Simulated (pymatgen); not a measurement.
# Powder pattern of PrCo₃

PrCo₃ is trigonal, space group R3̄m (No. 166). What is shown is a simulation from the crystal structure: neutrons of 2.52 Å, from 5° to 120°, kinematic theory, B factors of 0.6 to 1.0 Å². Lines under 0.5 % of the strongest are left out.

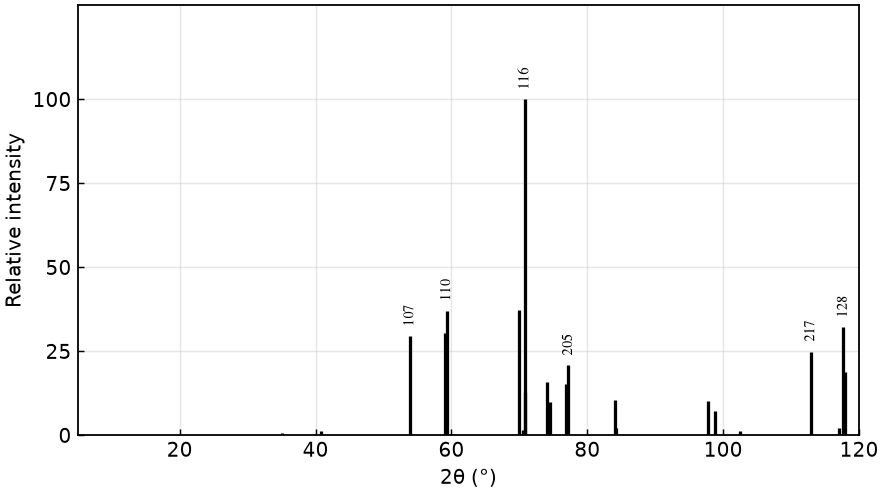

## Read from the plot

1. Where would the line at 117.67° stand with neutrons of 1.15 Å?
2. (110) stands at 59.28° and (0 0 12) at 74.12°. What are a and c of this trigonal cell?
3. Which spacing of lattice planes gives the strongest line?

## Answers

1. The spacing stays at 1.472 Å, so sin θ = 1.15 / (2 × 1.472) = 0.3906 and 2θ = 46.0°.
2. (110) gives a = d√(4(h² + hk + k²)/3) = 2.548 × 2.000 = 5.10 Å; (0 0 12) gives c = 12d = 12 × 2.091 = 25.09 Å.
3. d = λ / (2 sin θ) = 2.5200 / (2 × sin 35.390°) = 2.176 Å; the planes are (116).

Measured cost: 1.4 s on 1 thread of Arm Neoverse V1, shared host (pymatgen, neutron powder pattern, PrCo3).
